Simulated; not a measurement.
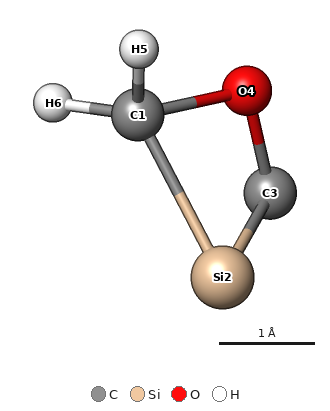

The input geometry (ball-and-stick view, seen at a tilt; atoms are numbered from 1 in the order of the input).

**Run report: C$_{2}$H$_{2}$OSi, single-point calculation**

The run: single-point calculation of C$_{2}$H$_{2}$OSi. Method and program: RHF-CCSD(T), frozen core/def2-TZVPP.

The geometry comes from this level: PBE0-D4/def2-TZVP.

The input
```yaml
crystal:
  periodic: [false, false, false]
  atoms:
    - {symbol: C, position_ang: [-0.255010, 0.513581, -1.092713]}
    - {symbol: Si, position_ang: [1.319165, -0.545274, -0.730456]}
    - {symbol: C, position_ang: [0.532672, -0.096340, 0.981670]}
    - {symbol: O, position_ang: [-0.565078, -0.033050, 0.266454]}
    - {symbol: H, position_ang: [-1.016953, 0.226284, -1.819331]}
    - {symbol: H, position_ang: [-0.206669, 1.590423, -0.969927]}
basis:
  gaussian: {orbitals: def2-TZVPP}
correlation: {method: ccsd_t}
```

Run on 2 threads of Arm Neoverse V1, 23 GiB of memory available, shared host.

Launched with:
```bash
dft run in.yaml --threads 2 --pin off --events-out ev --progress --plain --max-ram 4352MiB
```

Log
```
Functional definition: HF
  name "HF"
  cite "Fock, Z. Phys. 61, 126 (1930) doi:10.1007/BF01340294"
  parent pbe
  exchange = exact_x
  correlation = 0
1000 factors; integrals over basis functions are off by at most 8.8e-4 eV
mean field evaluation 1: about -11984.9906 eV, gradient 2.5e1 eV
mean field evaluation 2: about -11985.3136 eV, gradient 2.6e1 eV
mean field evaluation 4: about -11987.6225 eV, gradient 5.4e0 eV
mean field evaluation 8: about -11987.8430 eV, gradient 1.4e0 eV
mean field evaluation 16: about -11987.9559 eV, gradient 7.0e-3 eV
mean field evaluation 32: about -11987.9541 eV, gradient 2.2e-1 eV
mean field evaluation 64: about -11984.7726 eV, gradient 1.9e1 eV
mean field -11987.95589623 eV, -440.5492534580 hartree, gradient 3.0e-6 eV, S^2 0.000000; 2 other end points of the search recorded, 0 dependent functions left out; unrestricted orbitals would lower it
8 core orbitals not correlated: weight in the atoms' cores, before any rotation towards them, 1.000 or more for the frozen orbitals, at most 0.000 for the correlated occupied ones
reference -11987.95589623 eV, -440.5492534580 hartree; 10, 10 occupied and 145, 145 virtual orbitals, 1000 factors
second order -17.20103284 eV of doubles, -0.00000000 eV of singles
cycle   1  -17.23032519 eV  change   -2.9e-2 eV  update   1.4e-1
cycle   2  -17.83611938 eV  change   -6.1e-1 eV  update   5.1e-2
cycle   3  -18.03526302 eV  change   -2.0e-1 eV  update   4.0e-2
cycle   4  -18.02069736 eV  change    1.5e-2 eV  update   2.1e-2
cycle   5  -18.02013796 eV  change    5.6e-4 eV  update   1.7e-2
cycle   6  -18.04127077 eV  change   -2.1e-2 eV  update   1.3e-2
cycle   7  -18.04293086 eV  change   -1.7e-3 eV  update   8.4e-3
cycle   8  -18.04813364 eV  change   -5.2e-3 eV  update   4.3e-3
cycle   9  -18.05127958 eV  change   -3.1e-3 eV  update   2.1e-3
cycle  10  -18.04934829 eV  change    1.9e-3 eV  update   1.2e-3
cycle  11  -18.05038174 eV  change   -1.0e-3 eV  update   7.1e-4
cycle  12  -18.05080136 eV  change   -4.2e-4 eV  update   3.8e-4
cycle  13  -18.05073083 eV  change    7.1e-5 eV  update   1.9e-4
cycle  14  -18.05078897 eV  change   -5.8e-5 eV  update   8.7e-5
cycle  15  -18.05073513 eV  change    5.4e-5 eV  update   4.3e-5
cycle  16  -18.05072354 eV  change    1.2e-5 eV  update   1.7e-5
```

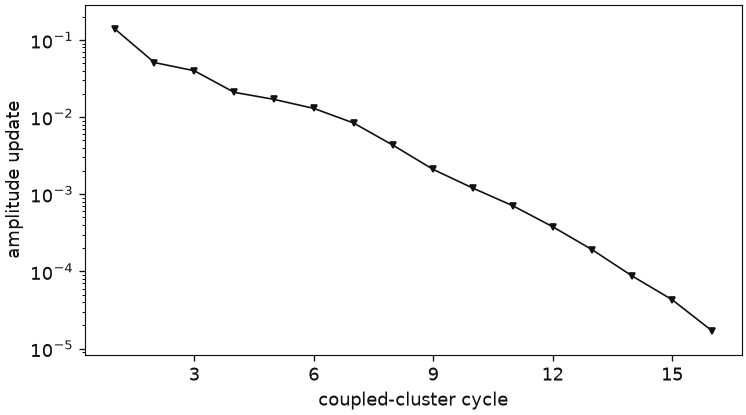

Convergence of the coupled-cluster equations: amplitude update against the coupled-cluster cycle. The residual falls at every step.

```
perturbative correction -0.98240728 eV, -0.0361028016 hartree
Total energy: -12006.98902705 eV, -441.2487081147 hartree
```

Key numbers

- outcome: converged
- total energy: −12006.9890 eV
- mean-field energy: −11987.9559 eV
- CCSD correlation: −18.0507 eV
- (T) correction: −0.9824 eV
- T1 diagnostic: 0.050
- SCF solution under orbital rotations: stable within restricted orbitals
- wall time: 29 s (CPU time 57 s)
- peak memory: 1.3 GiB
